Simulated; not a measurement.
## LaGe: single-point calculation

LaGe (8 atoms in the cell), computed with DFT PBE, scalar-relativistic, plane waves, PAW, no spin polarisation.

The structure derives from an entry of the Crystallography Open Database. Figures and captions count atoms from 1; the log counts them from 0 in places.

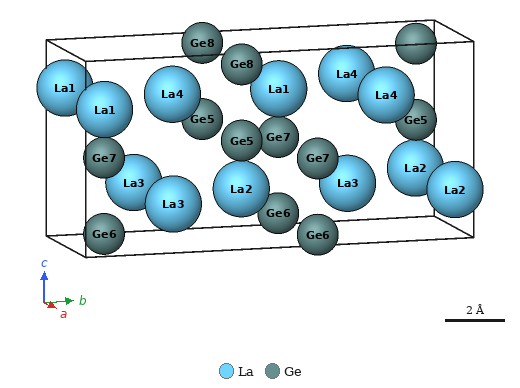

The input geometry (spheres-only view of the cell 2 times as large as that of the calculation, set on its symmetry axes, seen slightly off an axis; atoms are numbered from 1 in the order of the input). An atom can appear more than once, as a periodic image.

Input file
```yaml
crystal:
  lattice:
    - [2.2795000655, -6.8830001976, 0.0]
    - [2.2795000655, 6.8830001976, 0.0]
    - [0.0, 0.0, 6.7450001937]
  atoms:
    - { symbol: La, position: [0.95173, 0.04827, 0.75] }
    - { symbol: La, position: [0.04827, 0.95173, 0.25] }
    - { symbol: La, position: [0.77435, 0.22565, 0.25] }
    - { symbol: La, position: [0.22565, 0.77435, 0.75] }
    - { symbol: Ge, position: [0.59794, 0.40206, 0.55572] }
    - { symbol: Ge, position: [0.40206, 0.59794, 0.05572] }
    - { symbol: Ge, position: [0.40206, 0.59794, 0.44428] }
    - { symbol: Ge, position: [0.59794, 0.40206, 0.94428] }
basis:
  ecutwfc: 420
  ecutrho_ratio: 4
kpoints:
  mp_grid: { grid: [6, 6, 4] }
hamiltonian:
  xc: pbe
scf:
  occupations: { method: gaussian, width: 0.05 }
output:
  forces: true
  stress: true
  eigenvalues: true
```

Hardware: 8 threads of Arm Neoverse V2, 24 GiB of memory available, shared host.

Command:
```bash
dft run input.yaml --threads 8 --pin off --max-ram 12288MiB --backend cpu --events-out ev --progress --plain --runs-dir out
```

The program's output
```
Engine: dft, aarch64-unknown-linux-gnu
Pseudopotentials: kind: paw
Pseudopotential: La, paw, valence charge 11, recommended cutoff 420 eV (normal), La.paw
Pseudopotential: Ge, paw, valence charge 14, recommended cutoff 420 eV (normal), Ge.paw
Functional definition: PBE
  parameter kappa = 0.804
  parameter beta = 0.06672455060314922
  exchange = pbe_x(kappa = kappa, mu = beta*pi^2/3)
  correlation = pbe_c(beta = beta)
Crystal: 8 atoms, lattice volume = 211.655 Å³
Basis set: ecut = 420 eV, 4155 PW (Γ), exchange–correlation on 100×100×96 points (8 copies of the dense FFT grid, shifted against one another)
Bands: 60, of which v1, the nominal top of the filled ones, is band 50 counted from 1 (49 counted from 0)
Symmetry: 8 space group operations
Space group: Cmcm (ITA 63), of the structure as read, at distance tolerance 6.0e-5 Å
k-points: 39 of 144
Non-local potential: La, projectors of the file, l = 0: 3, l = 1: 2, l = 2: 2, l = 3: 3
Non-local potential: Ge, projectors of the file, l = 0: 2, l = 1: 2, l = 2: 3, l = 3: 1
PAW form: soft (Blöchl's): semilocal exchange-correlation on the pseudo side does not see the compensation charge
PAW one-centre angular grid: La, 590 points (default); XC on 64 Gauss nodes
PAW one-centre angular grid: Ge, 590 points (default); XC on 64 Gauss nodes
Initial density: superposition of atomic densities (neutral atoms: chi_scale 0, normalization atom), corrected by the library's trained network
Initial wavefunctions: pseudopotential atomic-orbital guess
Functional: x = pbe(κ = 0.804, μ = 0.2195149727645171), c = pbe(β = 0.06672455060314922)
SCF iter   1: F=—  HF=-42187.131682 eV  |F-HF|=—  |Δ(HF+E_count)|=         —  Δρ=3.20e-3  dr2=7.83e-2  ethr=1.77e-3  ⟨swp⟩=6.5  Hψ=9300  notcnv=0
preconditioner: auto → Kerker (q_TF=auto, 2.408 Å⁻¹)  [metal: Δε(μ)=0.010 eV  Ē_g=17.041 eV  σ=0.050 eV  W_gap=0.11  n_scr=52 (ndim 8)  ℏωp=24.5 eV  f_vac=0.000  D(μ)=5.23/eV (n_scr^D=36)]
SCF iter   2: F=—  HF=-42187.119960 eV  |F-HF|=—  |Δ(HF+E_count)|=   1.17e-2  Δρ=1.90e-3  dr2=2.50e-2  ethr=7.83e-5  ⟨swp⟩=3.5  Hψ=4089  notcnv=0  defer=169
SCF iter   3: F=—  HF=-42187.118252 eV  |F-HF|=—  |Δ(HF+E_count)|=   1.71e-3  Δρ=4.74e-4  dr2=6.81e-4  ethr=2.50e-5  ⟨swp⟩=3.0  Hψ=3430  notcnv=0  defer=169
SCF iter   4: F=—  HF=-42187.118004 eV  |F-HF|=—  |Δ(HF+E_count)|=   2.48e-4  Δρ=1.96e-4  dr2=1.37e-4  ethr=6.81e-7  ⟨swp⟩=2.4  Hψ=4183  notcnv=0  defer=169
SCF iter   5: F=—  HF=-42187.117990 eV  |F-HF|=—  |Δ(HF+E_count)|=   1.37e-5  Δρ=7.79e-5  dr2=1.62e-5  ethr=1.37e-7  ⟨swp⟩=2.1  Hψ=3962  notcnv=0  defer=169
SCF iter   6: F=—  HF=-42187.118082 eV  |F-HF|=—  |Δ(HF+E_count)|=   9.18e-5  Δρ=1.91e-5  dr2=1.16e-6  ethr=1.62e-8  ⟨swp⟩=2.7  Hψ=3923  notcnv=0  defer=169
SCF iter   7: F=-42187.118082 eV  HF=-42187.118082 eV  |F-HF|=1.72e-9  |Δ(HF+E_count)|=   7.75e-8  Δρ=5.02e-6  dr2=6.10e-8  ethr=1.00e-10  ⟨swp⟩=16.0  Hψ=12975  notcnv=0
SCF 1 converged in 7 iterations: F = -42187.118082 eV  dr2 = 6.10e-8
  greatest PAW one-centre occupation: 0.998 electrons in one spin orbital (limit 2), on the Ge atom at site 7 (counted from 0), in its partial waves of l = 2
SCF converged after 7 iterations
Free energy (F): -42187.118082 eV
Harris-Foulkes:  -42187.118082 eV  (|F-HF|=1.72e-9)
Internal energy: -42187.112239 eV  (E = F + TS)
E sigma→0 (E₀):  -42187.115160 eV
Entropy (-TS):   -0.005843 eV (-0.730 meV/atom)
Fermi energy:    11.606151 eV
--- Per-component energies (eV) ---
  E_band       = -553.413864
  E_kinetic    = 1218.850846
  E_local      = -11348.165710  (includes V_loc(G=0)·N_el)
  E_nonlocal   = 2050.769068
  E_hartree    = 4939.447566
  E_xc         = -863.354799
  E_vxc        = -853.696016  (∫ρ·V_xc dr)
  E_paw        = -29741.511416  (= ΣΔE_a)
  E_vpaw       = -1500.073775  (= ΣTr[D̂ρ^β])
  E_aug_tail   = 0.001142  (compensation charges beyond the density's cutoff)
  E_ewald      = -8443.148936
  E_smearing   = -0.005843  (= −TS)
  E_closure    = -0.000000  (closes the sum)
  Σ components = -42187.118082   (vs F -42187.118082, Δ=0.00e0)
--- Forces (eV/Å), atoms counted from 1 ---
  atom   1  La     0.00000000    -0.00743830     0.00000000
  atom   2  La     0.00000000     0.00743830    -0.00000000
  atom   3  La     0.00000000     0.05120109     0.00000000
  atom   4  La     0.00000000    -0.05120109    -0.00000000
  atom   5  Ge     0.00000000    -0.04921842    -0.08314841
  atom   6  Ge    -0.00000000     0.04921842    -0.08314841
  atom   7  Ge    -0.00000000     0.04921842     0.08314841
  atom   8  Ge     0.00000000    -0.04921842     0.08314841
  max |Σ_I F_I| component: 1.39e-17 eV/Å
--- Stress (GPa, compression-positive) ---
        1.446210      -0.000000      -0.000000
       -0.000000       1.221911       0.000000
       -0.000000       0.000000       1.384770
  P = ⅓ Tr σ = 1.3510 GPa (13.510 kbar)
--- Band table (eV; the first three rows and the last of 39) ---
  k-point 0: bands = ["-21.0470", "-20.9642", "-20.9458", "-20.8865", "-12.5508", "-12.5358", "-12.4935", "-12.4890", "-12.4743", "-12.4627", "-12.4549", "-12.4522", "-12.4313", "-12.4215", "-12.4186", "-12.4181", "-12.4029", "-12.4006", "-12.3903", "-12.3847", "-12.3838", "-12.3813", "-12.3643", "-12.3602", "-5.3502", "-5.2647", "-5.0934", "-4.8547", "-4.7965", "-4.7646", "-4.6037", "-4.5633", "-4.4865", "-4.4222", "-4.3560", "-4.3418", "1.4974", "3.4360", "4.3212", "5.3008", "7.7092", "7.7753", "9.6386", "9.6919", "9.9867", "10.2407", "10.3092", "10.6854", "10.7984", "11.4414", "11.7968", "12.2082", "12.5833", "12.6424", "12.8714", "12.8788", "13.0491", "13.0560", "13.0603", "13.4098"]
  k-point 1: bands = ["-21.0337", "-20.9748", "-20.9385", "-20.8970", "-12.5470", "-12.5353", "-12.4990", "-12.4977", "-12.4610", "-12.4608", "-12.4548", "-12.4481", "-12.4306", "-12.4237", "-12.4217", "-12.4211", "-12.4021", "-12.4002", "-12.3897", "-12.3853", "-12.3847", "-12.3831", "-12.3639", "-12.3610", "-5.3456", "-5.1596", "-5.1409", "-4.7750", "-4.7750", "-4.7454", "-4.6226", "-4.5871", "-4.5475", "-4.4949", "-4.3715", "-4.3577", "1.7351", "3.0657", "4.3878", "5.0322", "8.1317", "8.3814", "9.5254", "9.7890", "9.7962", "9.8358", "10.6902", "10.7567", "10.9864", "11.3433", "11.8428", "11.8915", "12.2622", "12.5420", "12.7057", "12.7175", "12.8874", "13.2475", "13.2481", "13.3868"]
  k-point 2: bands = ["-21.0029", "-21.0029", "-20.9194", "-20.9194", "-12.5388", "-12.5388", "-12.5035", "-12.5035", "-12.4568", "-12.4568", "-12.4466", "-12.4466", "-12.4270", "-12.4270", "-12.4267", "-12.4267", "-12.4005", "-12.4005", "-12.3870", "-12.3870", "-12.3858", "-12.3858", "-12.3627", "-12.3627", "-5.2785", "-5.2785", "-4.8441", "-4.8441", "-4.7336", "-4.7336", "-4.6324", "-4.6324", "-4.6227", "-4.6227", "-4.3622", "-4.3622", "2.3432", "2.3432", "4.6303", "4.6303", "8.9868", "8.9868", "9.5385", "9.5385", "9.5550", "9.5550", "10.7034", "10.7034", "11.1333", "11.1333", "11.8364", "11.8364", "12.2905", "12.2905", "12.8549", "12.8549", "12.9955", "12.9955", "13.2078", "13.2078"]
  k-point 38: bands = ["-20.9750", "-20.9750", "-20.9479", "-20.9479", "-12.5387", "-12.5387", "-12.5038", "-12.5038", "-12.4570", "-12.4570", "-12.4475", "-12.4475", "-12.4269", "-12.4269", "-12.4259", "-12.4259", "-12.4003", "-12.4003", "-12.3869", "-12.3869", "-12.3856", "-12.3856", "-12.3628", "-12.3628", "-5.0711", "-5.0711", "-4.8520", "-4.8520", "-4.7950", "-4.7950", "-4.6651", "-4.6651", "-4.5675", "-4.5675", "-4.5581", "-4.5581", "2.4629", "2.4629", "4.4873", "4.4873", "9.1930", "9.1930", "9.4078", "9.4078", "9.7237", "9.7237", "10.9215", "10.9215", "10.9280", "10.9280", "11.0221", "11.0221", "12.4271", "12.4271", "13.1698", "13.1698", "13.2344", "13.2344", "13.3818", "13.3818"]
```

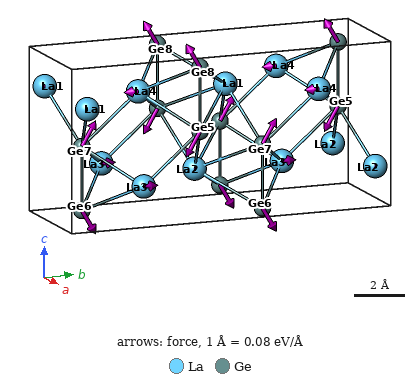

Forces on the atoms as pink arrows (ball-and-stick view of the cell 2 times as large as that of the calculation, set on its symmetry axes, seen slightly off an axis; atoms are numbered from 1 in the order of the input). The largest act on all 4 Ge atoms (0.10 eV/Å); La3, La4 (0.05 eV/Å). The geometry is not a stationary point of this energy.

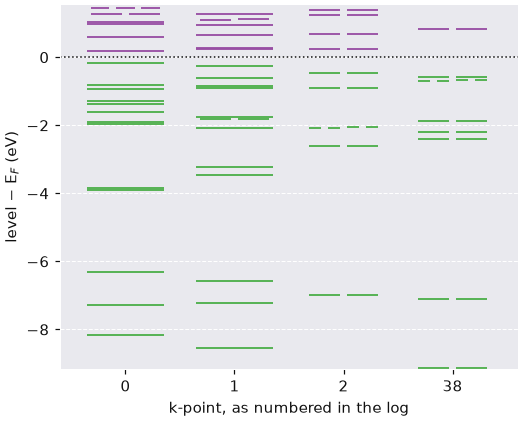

Kohn–Sham levels near the Fermi level (dotted) at the few k-points that the log prints; levels within 0.02 eV of each other stand side by side. The system is metallic on the full mesh.

Summary

```json
{"quantity": "outcome", "value": "converged"}
{"quantity": "space group (tolerance 0.01 Å)", "value": "Cmcm (63)"}
{"quantity": "electrons treated", "value": "100"}
{"quantity": "free energy", "value": "−42187.1181 eV"}
{"quantity": "Fermi energy", "value": "11.606 eV"}
{"quantity": "gap on the k-point mesh", "value": "none (metallic)"}
{"quantity": "pressure", "value": "1.35 GPa"}
{"quantity": "largest force (length of the vector)", "value": "0.097 eV/Å"}
{"quantity": "wall time", "value": "6.2 s (CPU time 41 s)"}
{"quantity": "peak memory", "value": "1.2 GiB"}
```
